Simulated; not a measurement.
# Molecular dynamics of C2H7NSi (part 1 of 2)

System: C2H7NSi.
Method: RKS BLYP/6-31G*.

The geometry comes from this level: PBE0-D4/def2-TZVP. Figures and captions count atoms from 1; the log counts them from 0 in places.

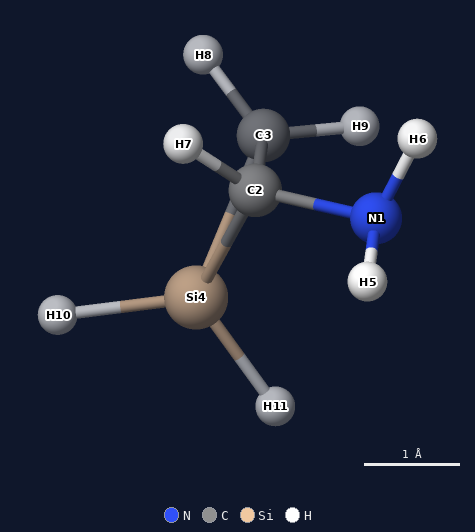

Fig. 1: The starting structure (ball-and-stick view, seen at a tilt; atoms are numbered from 1 in the order of the input).

The input
```yaml
crystal:
  periodic: [false, false, false]
  atoms:
    - {symbol: N, position_ang: [-1.337217, 0.826076, -0.314151]}
    - {symbol: C, position_ang: [0.048130, 0.587387, -0.015126]}
    - {symbol: C, position_ang: [0.296138, -0.519690, 1.025200]}
    - {symbol: Si, position_ang: [0.844954, -0.955872, -0.685052]}
    - {symbol: H, position_ang: [-1.450353, 1.288254, -1.205983]}
    - {symbol: H, position_ang: [-1.773953, 1.401479, 0.397493]}
    - {symbol: H, position_ang: [0.701428, 1.454152, 0.118637]}
    - {symbol: H, position_ang: [1.025095, -0.311653, 1.801261]}
    - {symbol: H, position_ang: [-0.607948, -0.996975, 1.390622]}
    - {symbol: H, position_ang: [2.288737, -0.939911, -1.005460]}
    - {symbol: H, position_ang: [0.030288, -1.890147, -1.486841]}
basis:
  gaussian: {orbitals: "6-31G*"}
hamiltonian: {xc: {name: BLYP}}
md: {timestep: 0.5 fs, n_steps: 20, ensemble: nve, temperature: 1500, initial_velocities: maxwell_boltzmann, seed: 778}
```

Hardware: 2 threads of Arm Neoverse V1, 23 GiB of memory available, shared host.

Launched with:
```bash
dft run in.yaml --threads 2 --pin off --events-out ev --progress --plain --max-ram 4352MiB
```

Output
```
Functional definition: BLYP
  name "BLYP"
  cite "Becke, Phys. Rev. A 38, 3098 (1988) doi:10.1103/PhysRevA.38.3098"
  cite "Lee, Yang & Parr, Phys. Rev. B 37, 785 (1988) doi:10.1103/PhysRevB.37.785"
  parameter beta = 0.0042
  parameter a = 0.04918
  parameter b = 0.132
  parameter c = 0.2533
  parameter d = 0.349
  exchange = b88_x(beta = beta)
  correlation = lyp_c(a = a, b = b, c = c, d = d)
1028 factors; their error is unknown
mean field evaluation 1: about -11538.2506 eV, gradient 7.5e1 eV
mean field evaluation 2: about -11448.6942 eV, gradient 1.7e2 eV
mean field evaluation 4: about -11550.9944 eV, gradient 1.5e1 eV
mean field evaluation 8: about -11551.4999 eV, gradient 1.8e-1 eV
mean field evaluation 16: about -11551.4171 eV, gradient 5.5e-4 eV
mean field -11551.41714990 eV, -424.5067504272 hartree, gradient 7.8e-6 eV, S^2 0.000000; 0 other end points of the search recorded, 0 dependent functions left out
the calculation of the forces begins
reference -11551.41744447 eV, -424.5067612525 hartree; 20, 20 occupied and 58, 58 virtual orbitals, 1028 factors
md step     0: t =     0.00 fs  T =  1500.0 K  F+E_penalty+E_count = -11551.41714990 eV  E_kin = 1.745010 eV  conserved = -11549.67213992 eV  (29 SCF iters)
these checks for a lower state are left out or cut short: starts, cluster_reference, orbital_swaps, neighbouring_geometries, increment
1028 factors; their error is unknown
mean field -11551.40419019 eV, -424.5062741663 hartree, gradient 1.1e-5 eV, S^2 0.000000; 0 other end points of the search recorded, 0 dependent functions left out
[... from here on the field's lines of each further geometry are left out, up to the last ...]
md step     1: t =     0.50 fs  T =  1490.1 K  F+E_penalty+E_count = -11551.40419019 eV  E_kin = 1.733449 eV  conserved = -11549.67074129 eV  (31 SCF iters)
md step     2: t =     1.00 fs  T =  1407.7 K  F+E_penalty+E_count = -11551.30641011 eV  E_kin = 1.637677 eV  conserved = -11549.66873283 eV  (30 SCF iters)
md step     3: t =     1.50 fs  T =  1276.7 K  F+E_penalty+E_count = -11551.15202787 eV  E_kin = 1.485273 eV  conserved = -11549.66675459 eV  (30 SCF iters)
md step     4: t =     2.00 fs  T =  1122.3 K  F+E_penalty+E_count = -11550.97069951 eV  E_kin = 1.305658 eV  conserved = -11549.66504157 eV  (31 SCF iters)
md step     5: t =     2.50 fs  T =   967.4 K  F+E_penalty+E_count = -11550.78904985 eV  E_kin = 1.125398 eV  conserved = -11549.66365178 eV  (30 SCF iters)
md step     6: t =     3.00 fs  T =   830.8 K  F+E_penalty+E_count = -11550.62914014 eV  E_kin = 0.966542 eV  conserved = -11549.66259850 eV  (31 SCF iters)
md step     7: t =     3.50 fs  T =   727.2 K  F+E_penalty+E_count = -11550.50785837 eV  E_kin = 0.845956 eV  conserved = -11549.66190219 eV  (32 SCF iters)
md step     8: t =     4.00 fs  T =   666.0 K  F+E_penalty+E_count = -11550.43637278 eV  E_kin = 0.774768 eV  conserved = -11549.66160484 eV  (32 SCF iters)
md step     9: t =     4.50 fs  T =   651.2 K  F+E_penalty+E_count = -11550.41936234 eV  E_kin = 0.757585 eV  conserved = -11549.66177745 eV  (30 SCF iters)
md step    10: t =     5.00 fs  T =   680.3 K  F+E_penalty+E_count = -11550.45392755 eV  E_kin = 0.791409 eV  conserved = -11549.66251885 eV  (32 SCF iters)
md step    11: t =     5.50 fs  T =   742.9 K  F+E_penalty+E_count = -11550.52823898 eV  E_kin = 0.864303 eV  conserved = -11549.66393636 eV  (30 SCF iters)
md step    12: t =     6.00 fs  T =   820.3 K  F+E_penalty+E_count = -11550.62030884 eV  E_kin = 0.954235 eV  conserved = -11549.66607392 eV  (29 SCF iters)
md step    13: t =     6.50 fs  T =   884.8 K  F+E_penalty+E_count = -11550.69807576 eV  E_kin = 1.029333 eV  conserved = -11549.66874294 eV  (29 SCF iters)
md step    14: t =     7.00 fs  T =   904.5 K  F+E_penalty+E_count = -11550.72342513 eV  E_kin = 1.052193 eV  conserved = -11549.67123195 eV  (30 SCF iters)
md step    15: t =     7.50 fs  T =   852.8 K  F+E_penalty+E_count = -11550.66418760 eV  E_kin = 0.992103 eV  conserved = -11549.67208414 eV  (30 SCF iters)
md step    16: t =     8.00 fs  T =   727.7 K  F+E_penalty+E_count = -11550.51615716 eV  E_kin = 0.846520 eV  conserved = -11549.66963765 eV  (32 SCF iters)
md step    17: t =     8.50 fs  T =   568.3 K  F+E_penalty+E_count = -11550.32513573 eV  E_kin = 0.661088 eV  conserved = -11549.66404805 eV  (32 SCF iters)
md step    18: t =     9.00 fs  T =   447.7 K  F+E_penalty+E_count = -11550.17984907 eV  E_kin = 0.520796 eV  conserved = -11549.65905300 eV  (52 SCF iters)
md step    19: t =     9.50 fs  T =   426.9 K  F+E_penalty+E_count = -11550.15569108 eV  E_kin = 0.496596 eV  conserved = -11549.65909528 eV  (32 SCF iters)
the calculation of the forces begins
reference -11550.25282767 eV, -424.4639623743 hartree; 20, 20 occupied and 58, 58 virtual orbitals, 1028 factors
1028 factors; their error is unknown
mean field evaluation 192: about -11550.2525 eV, gradient 3.4e-3 eV
mean field -11550.25253443 eV, -424.4639515980 hartree, gradient 1.1e-5 eV, S^2 0.000000; 1 other end points of the search recorded, 0 dependent functions left out
the calculation of the forces begins
reference -11550.25282767 eV, -424.4639623743 hartree; 20, 20 occupied and 58, 58 virtual orbitals, 1028 factors
md step    20: t =    10.00 fs  T =   506.0 K  F+E_penalty+E_count = -11550.25253443 eV  E_kin = 0.588708 eV  conserved = -11549.66382676 eV  (52 SCF iters)
```

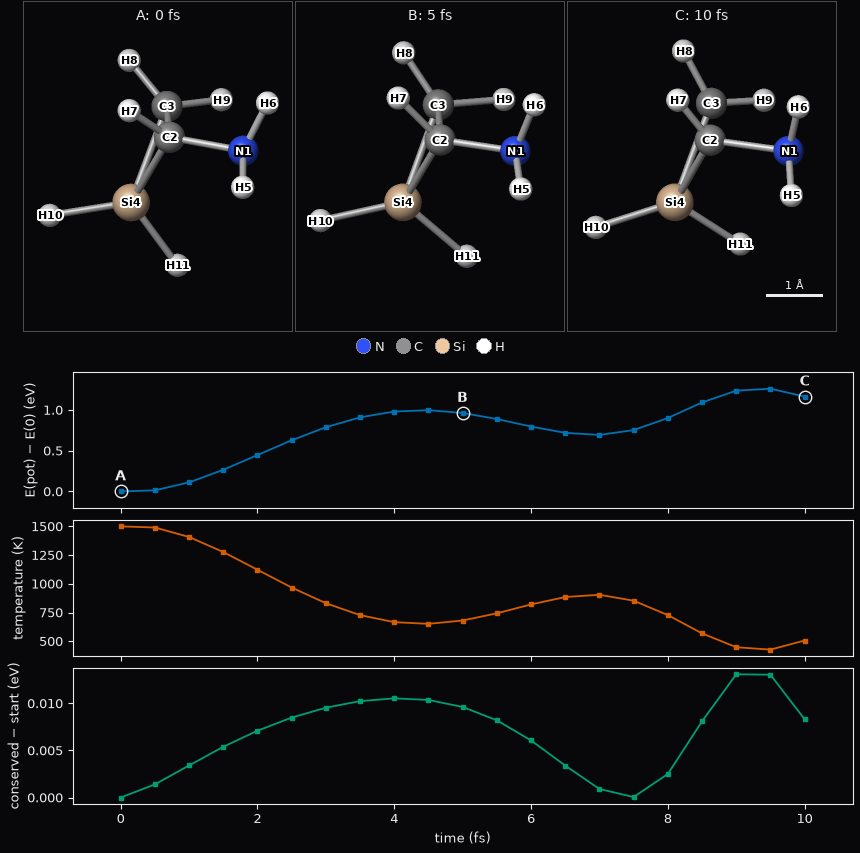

Fig. 2: Frames of the molecular dynamics (ball-and-stick, seen at a tilt) above the curves, on which the letters mark them. The trajectory kept here has 21 frames over 10 fs. The temperature starts at 1500 K, ranges from 427 to 1500 K and averages 687 K over the second half. The potential energy ends 1.165 eV above its first value. The conserved quantity stays within 0.013 eV. After an unweighted best fit of the last frame on the first, the root-mean-square displacement is 0.23 Å, and H11 has moved furthest (0.37 Å).

```
Total energy: -11550.25282767 eV, -424.4639623743 hartree
Atom 0 at    -1.364543     0.811007    -0.322832 Å, force     1.010514    -0.128426    -0.344236 eV/Å
Atom 1 at     0.093352     0.621515    -0.092155 Å, force    -2.497659    -3.286751     0.352812 eV/Å
Atom 2 at     0.309073    -0.630894     1.124169 Å, force     4.297940     2.770665    -3.468829 eV/Å
Atom 3 at     0.850992    -0.925162    -0.696930 Å, force    -0.084310    -0.038674     1.493156 eV/Å
Atom 4 at    -1.528181     1.095754    -1.292951 Å, force     0.039754     0.023561    -0.334862 eV/Å
Atom 5 at    -1.585004     1.633061     0.209513 Å, force    -0.729274     0.845680     0.682922 eV/Å
Atom 6 at     0.642569     1.349707     0.364896 Å, force     1.600440     2.755906     0.634517 eV/Å
Atom 7 at     0.828972    -0.145283     1.920936 Å, force     0.799541    -0.027232     0.705211 eV/Å
Atom 8 at    -0.587169    -0.963327     1.355627 Å, force    -4.551517    -2.124130     1.202374 eV/Å
Atom 9 at     2.239882    -0.930897    -1.237275 Å, force    -0.042141    -0.338901    -0.102532 eV/Å
Atom 10 at    -0.279267    -1.761662    -1.120868 Å, force     0.156713    -0.451698    -0.820533 eV/Å
Dipole moment:     0.078366     0.334753    -0.140614 e Å
```

Trajectory as extended XYZ (Å, eV, eV/Å), 21 frames, from step=0 to step=20
```
11
Properties=species:S:1:pos:R:3:forces:R:3 step=0 time_fs=0.0 energy=-11551.41715 temperature=1500.0
N    -1.3372    0.8261   -0.3142   -0.3946  -0.5973  -0.0820
C     0.0481    0.5874   -0.0151    0.0874   0.3824   0.0375
C     0.2961   -0.5197    1.0252   -0.0539  -0.0599   0.4497
Si    0.8450   -0.9559   -0.6851    0.3210  -0.5269  -0.6299
H    -1.4504    1.2883   -1.2060   -0.0730   0.3200  -0.5187
H    -1.7740    1.4015    0.3975   -0.2647   0.3942   0.4161
H     0.7014    1.4542    0.1186    0.2862   0.3308   0.0678
H     1.0251   -0.3117    1.8013    0.2365   0.0575   0.2874
H    -0.6079   -0.9970    1.3906   -0.2660  -0.1593   0.1519
H     2.2887   -0.9399   -1.0055    0.2124  -0.0055  -0.0568
H     0.0303   -1.8901   -1.4868   -0.0913  -0.1361  -0.1231
11
Properties=species:S:1:pos:R:3:forces:R:3 step=1 time_fs=0.5 energy=-11551.40419 temperature=1490.1
N    -1.3365    0.8229   -0.3141   -0.6432  -0.1881  -0.1430
C     0.0487    0.5875   -0.0219    0.4699   0.7345   0.3794
C     0.3001   -0.5253    1.0295   -1.1772  -0.4383   0.6967
Si    0.8455   -0.9535   -0.6854    0.2044  -0.6800  -0.6726
H    -1.4655    1.2903   -1.2071    0.0573   0.1380  -0.4394
H    -1.7717    1.4285    0.3818   -0.1134   0.1850   0.3893
H     0.7166    1.4625    0.1502   -0.1087  -0.1015  -0.1268
H     1.0208   -0.2930    1.8093    0.1447  -0.0210   0.2620
H    -0.6521   -1.0104    1.3989    0.9301   0.3936  -0.2493
H     2.2915   -0.9352   -1.0154    0.1254  -0.0374  -0.0698
H    -0.0046   -1.8935   -1.4701    0.1107   0.0152  -0.0264
11
Properties=species:S:1:pos:R:3:forces:R:3 step=2 time_fs=1.0 energy=-11551.30641 temperature=1407.7
N    -1.3359    0.8197   -0.3142   -0.9174   0.2817  -0.1944
C     0.0494    0.5877   -0.0286    0.8036   1.0392   0.7257
C     0.3039   -0.5311    1.0340   -1.9594  -0.6352   0.8423
Si    0.8460   -0.9511   -0.6857    0.0903  -0.8292  -0.7019
H    -1.4804    1.2927   -1.2093    0.1914  -0.0595  -0.3240
H    -1.7697    1.4560    0.3671    0.0591  -0.0697   0.3210
H     0.7314    1.4706    0.1814   -0.4639  -0.4806  -0.3370
H     1.0168   -0.2745    1.8180    0.0308  -0.1087   0.2035
H    -0.6941   -1.0229    1.4065    1.8172   0.7692  -0.5150
H     2.2945   -0.9306   -1.0255    0.0351  -0.0686  -0.0790
H    -0.0392   -1.8968   -1.4535    0.3133   0.1614   0.0590
11
Properties=species:S:1:pos:R:3:forces:R:3 step=3 time_fs=1.5 energy=-11551.15203 temperature=1276.7
N    -1.3355    0.8165   -0.3142   -1.1909   0.7745  -0.2398
C     0.0502    0.5881   -0.0352    1.0723   1.2746   1.0604
C     0.3072   -0.5370    1.0386   -2.4569  -0.6907   0.9131
Si    0.8465   -0.9489   -0.6862   -0.0175  -0.9662  -0.7125
H    -1.4949    1.2949   -1.2122    0.3233  -0.2574  -0.1942
H    -1.7676    1.4833    0.3531    0.2327  -0.3467   0.2364
H     0.7452    1.4775    0.2119   -0.7616  -0.7855  -0.5490
H     1.0129   -0.2562    1.8272   -0.0953  -0.2047   0.1183
H    -0.7317   -1.0335    1.4129    2.4401   1.0055  -0.6767
H     2.2976   -0.9262   -1.0357   -0.0546  -0.0988  -0.0846
H    -0.0731   -1.8997   -1.4367    0.5083   0.2954   0.1285
11
Properties=species:S:1:pos:R:3:forces:R:3 step=4 time_fs=2.0 energy=-11550.97070 temperature=1122.3
N    -1.3353    0.8135   -0.3143   -1.4394   1.2527  -0.2804
C     0.0513    0.5888   -0.0416    1.2722   1.4355   1.3701
C     0.3101   -0.5430    1.0435   -2.7432  -0.6488   0.9328
Si    0.8471   -0.9467   -0.6866   -0.1163  -1.0848  -0.7014
H    -1.5087    1.2965   -1.2156    0.4466  -0.4421  -0.0695
H    -1.7649    1.5098    0.3397    0.3902  -0.6212   0.1566
H     0.7572    1.4826    0.2410   -0.9967  -1.0113  -0.7514
H     1.0088   -0.2383    1.8367   -0.2224  -0.3064   0.0161
H    -0.7635   -1.0418    1.4177    2.8601   1.1417  -0.7657
H     2.3006   -0.9219   -1.0462   -0.1403  -0.1278  -0.0870
H    -0.1057   -1.9019   -1.4196    0.6893   0.4125   0.1795
11
Properties=species:S:1:pos:R:3:forces:R:3 step=5 time_fs=2.5 energy=-11550.78905 temperature=967.4
N    -1.3353    0.8107   -0.3145   -1.6437   1.6849  -0.3155
C     0.0526    0.5898   -0.0476    1.4064   1.5259   1.6454
C     0.3124   -0.5491    1.0485   -2.8837  -0.5461   0.9164
Si    0.8476   -0.9446   -0.6872   -0.2051  -1.1810  -0.6675
H    -1.5213    1.2971   -1.2192    0.5555  -0.6032   0.0351
H    -1.7613    1.5348    0.3266    0.5192  -0.8717   0.0957
H     0.7667    1.4852    0.2683   -1.1715  -1.1622  -0.9363
H     1.0042   -0.2213    1.8462   -0.3404  -0.4100  -0.0922
H    -0.7884   -1.0473    1.4207    3.1309   1.2088  -0.8058
H     2.3033   -0.9180   -1.0569   -0.2192  -0.1553  -0.0867
H    -0.1368   -1.9031   -1.4021    0.8517   0.5098   0.2115
11
Properties=species:S:1:pos:R:3:forces:R:3 step=6 time_fs=3.0 energy=-11550.62914 temperature=830.8
N    -1.3356    0.8082   -0.3147   -1.7906   2.0484  -0.3426
C     0.0542    0.5911   -0.0534    1.4806   1.5525   1.8801
C     0.3141   -0.5554    1.0537   -2.9266  -0.4093   0.8703
Si    0.8481   -0.9426   -0.6878   -0.2841  -1.2524  -0.6112
H    -1.5326    1.2962   -1.2227    0.6453  -0.7336   0.1096
H    -1.7564    1.5577    0.3138    0.6123  -1.0817   0.0607
H     0.7735    1.4851    0.2934   -1.2912  -1.2457  -1.0987
H     0.9987   -0.2052    1.8555   -0.4403  -0.5106  -0.1962
H    -0.8058   -1.0499    1.4217    3.2912   1.2274  -0.8128
H     2.3054   -0.9145   -1.0678   -0.2890  -0.1812  -0.0843
H    -0.1657   -1.9031   -1.3841    0.9924   0.5861   0.2250
```

Time and hardware: the run behind this (11 atoms in its input) took 33 s of wall time on 2 threads of Arm Neoverse V1. The machine was shared, and the program was a development build.
